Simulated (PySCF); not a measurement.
# CH2N (SMILES C=[N]): RPA@PBE/STO-3G

What is the vertical doublet–quartet gap of CH2N at RPA@PBE/STO-3G? 

Program for the calculation: PySCF 2.14.0.

## Step 1: The system as given

CH2N: 4 atoms, total charge 0, spin state doublet. As SMILES, `C=[N]`. The coordinates come from a PBE0-D4/def2-TZVP relaxation.

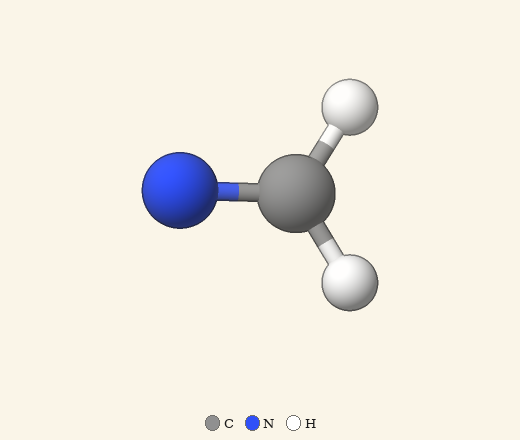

The structure, seen from a chosen angle (carbon grey, nitrogen blue, hydrogen white).

## Step 2: A single-point energy at RPA@PBE/STO-3G

run.py

```python
# C=[N]
from pyscf import gto, dft
from pyscf.gw.urpa import URPA

molecule = gto.M(
    atom='''
C   -0.013600  -0.011010  -0.014470
N    0.727340   0.588370   0.773760
H   -0.870960   0.487800  -0.486820
H    0.157230  -1.065160  -0.272460
''',
    basis='sto-3g',
    max_memory=1860,
    verbose=4,
    spin=1,
)

mf = dft.UKS(molecule)
mf.xc = 'pbe'
mf.conv_tol = 1e-10
mf.grids.level = 5
mf.kernel()
if not mf.converged:
    mf = mf.newton().run(mf.mo_coeff, mf.mo_occ)

rpa = URPA(mf, frozen=2)
rpa.kernel()
e_exx = mf.to_hf().energy_tot(mf.make_rdm1())
etot = e_exx + rpa.e_corr
print('Final energy', etot)
```

The run is started by

```console
$ OMP_NUM_THREADS=1 python run.py
```

Output:

```text
PySCF version 2.14.0

[INPUT] num. atoms = 4
[INPUT] num. electrons = 15
[INPUT] charge = 0
[INPUT] spin (= nelec alpha-beta = 2S) = 1
[INPUT] symmetry False subgroup None
[INPUT] Mole.unit = angstrom
[INPUT] Symbol           X                Y                Z      unit          X                Y                Z       unit  Magmom
[INPUT]  1 C     -0.013600000000  -0.011010000000  -0.014470000000 AA   -0.025700275294  -0.020805884631  -0.027344337022 Bohr   0.0
[INPUT]  2 N      0.727340000000   0.588370000000   0.773760000000 AA    1.374473399441   1.111858159910   1.462194486143 Bohr   0.0
[INPUT]  3 H     -0.870960000000   0.487800000000  -0.486820000000 AA   -1.645875865451   0.921808403563  -0.919956471961 Bohr   0.0
[INPUT]  4 H      0.157230000000  -1.065160000000  -0.272460000000 AA    0.297121638565  -2.012860678842  -0.514874779899 Bohr   0.0

nuclear repulsion = 27.6681702348594
number of shells = 8
number of NR pGTOs = 36
number of NR cGTOs = 12
basis = sto-3g
ecp = {}

******** <class 'pyscf.dft.uks.UKS'> ********
method = UKS
initial guess = minao
damping factor = 0
level_shift factor = 0
DIIS = <class 'pyscf.scf.diis.CDIIS'>
diis_start_cycle = 1
diis_space = 8
diis_damp = 0
SCF conv_tol = 1e-10
SCF conv_tol_grad = None
SCF max_cycles = 50
direct_scf = True
direct_scf_tol = 1e-13
number electrons alpha = 8  beta = 7
XC library pyscf.dft.libxc version 7.0.0
    S. Lehtola, C. Steigemann, M. J.T. Oliveira, and M. A.L. Marques.,  SoftwareX 7, 1–5 (2018)
XC functionals = pbe
    J. P. Perdew, K. Burke, and M. Ernzerhof.,  Phys. Rev. Lett. 77, 3865 (1996)
    J. P. Perdew, K. Burke, and M. Ernzerhof.,  Phys. Rev. Lett. 78, 1396 (1997)
    J. P. Perdew, K. Burke, and M. Ernzerhof.,  Phys. Rev. Lett. 77, 3865 (1996)
    J. P. Perdew, K. Burke, and M. Ernzerhof.,  Phys. Rev. Lett. 78, 1396 (1997)
radial grids:
    Treutler-Ahlrichs [JCP 102, 346 (1995); DOI:10.1063/1.469408] (M4) radial grids

becke partition: Becke, JCP 88, 2547 (1988); DOI:10.1063/1.454033
pruning grids: <function nwchem_prune>
grids dens level: 5
symmetrized grids: False
atomic radii adjust function: <function treutler_atomic_radii_adjust>
small_rho_cutoff = 0
Set gradient conv threshold to 1e-05
tot grids = 132176
init E= -92.7738005198843
[... the frontier-level lines of each cycle are left out ...]

cycle= 1 E= -92.614065815813  delta_E= 0.16  |g|= 0.219  |ddm|= 1.91
cycle= 2 E= -92.4823531812593  delta_E= 0.132  |g|= 0.498  |ddm|= 0.862
cycle= 3 E= -92.6482927937056  delta_E= -0.166  |g|= 0.0286  |ddm|= 0.606
cycle= 4 E= -92.6489072879404  delta_E= -0.000614  |g|= 0.00776  |ddm|= 0.0585
cycle= 5 E= -92.648987962863  delta_E= -8.07e-05  |g|= 0.00152  |ddm|= 0.0178
cycle= 6 E= -92.6489976889116  delta_E= -9.73e-06  |g|= 0.00033  |ddm|= 0.00887
cycle= 7 E= -92.6489981683223  delta_E= -4.79e-07  |g|= 1.93e-05  |ddm|= 0.00235
cycle= 8 E= -92.6489981693436  delta_E= -1.02e-09  |g|= 3.21e-06  |ddm|= 0.000104
cycle= 9 E= -92.6489981693557  delta_E= -1.21e-11  |g|= 3.27e-07  |ddm|= 8.06e-06
Extra cycle  E= -92.6489981693559  delta_E= -2.13e-13  |g|= 1.79e-07  |ddm|= 1.27e-06
converged SCF energy = -92.6489981693559  <S^2> = 0.75728165  2S+1 = 2.0072684

******** <class 'pyscf.gw.urpa.URPA'> ********
nocc = (np.int64(6), np.int64(5)), nmo = (10, 10)
frozen orbitals 2
mem_avail = 1723.96  mem_blk = 0.00  auxlen = 124

******** <class 'pyscf.df.df.DF'> ********
auxbasis = auxmol.basis = {'H': 'def2-svp-ri', 'C': 'def2-svp-ri', 'N': 'def2-svp-ri'}
Lowest orbital energy difference: ( 1.8953e-01,  1.7417e-01)
E(URPA) = -92.4240464265821  E_corr = -0.195120447756078  E_hf = -92.228925978826
Final energy -92.42137026215318
```

It took 1.6 s on 1 thread of AMD EPYC 9R45 (Zen 5), shared host; peak memory 0.18 GiB.

## Step 3: The quartet

run.py

```python
from pyscf import gto, dft
from pyscf.gw.urpa import URPA

mol = gto.Mole()
mol.atom = [
    ('C', (-0.013600, -0.011010, -0.014470)),
    ('N', (0.727340, 0.588370, 0.773760)),
    ('H', (-0.870960, 0.487800, -0.486820)),
    ('H', (0.157230, -1.065160, -0.272460)),
]
mol.spin = 3
mol.basis = 'sto-3g'
mol.max_memory = 1860
mol.verbose = 3
mol.build()

mf = dft.UKS(mol, xc='pbe')
mf.grids.level = 5
mf.conv_tol = 1e-10
mf.kernel()
if not mf.converged:
    mf = mf.newton().run(mf.mo_coeff, mf.mo_occ)

rpa = URPA(mf, frozen=2)
rpa.kernel()
e_exx = mf.to_hf().energy_tot(mf.make_rdm1())
e_tot = e_exx + rpa.e_corr
print('E = %.10f Eh' % e_tot)
```

The run is started by

```console
$ OMP_NUM_THREADS=1 python run.py
```

Output:

```text
WARN: HOMO 0.00541092328455872 >= LUMO -0.295167146261089

WARN: HOMO 0.0246318995441035 >= LUMO -0.126041979475389

WARN: HOMO 0.0200083309910307 >= LUMO -0.152648337786458

WARN: HOMO -0.00235151111266962 >= LUMO -0.168916145334626

WARN: HOMO -0.00037549173105389 >= LUMO -0.163072057996715

WARN: HOMO -0.000838193007918431 >= LUMO -0.162810964940416

WARN: HOMO -0.000900454572704934 >= LUMO -0.162828133721284

WARN: HOMO -0.000894297721977022 >= LUMO -0.16282415500567

WARN: HOMO -0.000894895546471819 >= LUMO -0.162824319540049

WARN: HOMO -0.000894782734172539 >= LUMO -0.162824265079251

converged SCF energy = -92.4199652206739  <S^2> = 3.7524698  2S+1 = 4.0012347
E(URPA) = -92.201066906698  E_corr = -0.123996789043607  E_hf = -92.0770701176544
E = -92.1985434255 Eh
```

Run time: 1.8 s. Hardware: 1 thread of AMD EPYC 9R45 (Zen 5), shared host; peak memory 0.17 GiB.

## Step 4: Results

Level: RPA@PBE/STO-3G, 2 core orbitals frozen.

```
                                                            quantity         value
                                               doublet: total energy  -92.42137 Eh
                      doublet: dipole moment (PBE Kohn–Sham density)        1.82 D
doublet: HOMO energy (PBE Kohn–Sham orbitals) (highest over α and β)      -3.78 eV
 doublet: LUMO energy (PBE Kohn–Sham orbitals) (lowest over α and β)      -1.03 eV
                           doublet: RPA correlation energy (valence)    -195.1 mEh
                                                       doublet: ⟨S²⟩         0.757
                                               quartet: total energy  -92.19854 Eh
                      quartet: dipole moment (PBE Kohn–Sham density)        1.73 D
quartet: HOMO energy (PBE Kohn–Sham orbitals) (highest over α and β)      -0.02 eV
                           quartet: RPA correlation energy (valence)    -124.0 mEh
                                                       quartet: ⟨S²⟩         3.752
                    vertical energy of the quartet above the doublet      6.063 eV
```

In words: At this shape the quartet lies 6.06 eV (585 kJ/mol) above the doublet. Mulliken charges (doublet) of the mean-field density run from -0.12 on N2 to +0.12 on H3. Mulliken charges (quartet) of the mean-field density run from -0.13 on N2 to +0.11 on H3; they depend strongly on the basis.
